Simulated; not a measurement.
# Magnons of LiCuO₂

LiCuO₂ (space group P3m1, No. 156), with a = 2.968 Å and c = 5.090 Å. Magnons computed with PBEsol with a Hubbard term (U − J = 6.0 eV on Cu, a chosen value on which the result depends), from exchange couplings between the atomic moments.

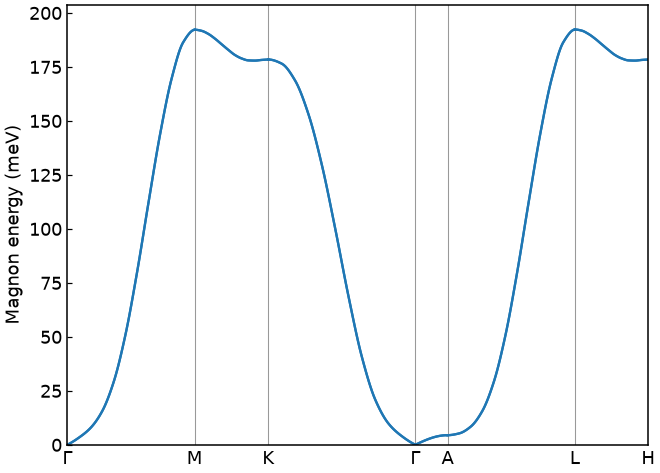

The order computed is antiferromagnetic, with moments of 0.83 μB on Cu and 0.50 μB on O. Of the magnetic orders that were compared for this material it has the lowest energy; the real crystal may still order differently. The energies reach up to 192.3 meV, at M and L. The path runs in the Brillouin zone of the magnetic cell, which is smaller than that of the crystal. The calculation knows no magnetic anisotropy, which would open a small gap at Γ.

The structure is taken as given: this run doesn't tell whether it is the form that the compound takes at room conditions.

The run (SCF, exchange couplings and bands, from a saved state, PBEsol+U, spin-polarised, LiCuO2, 8 atoms, k-mesh 10×10×3, cutoff 420 eV) took 40 min on 2 threads of Arm Neoverse V1, shared host. The earlier runs whose files it reads are not counted.
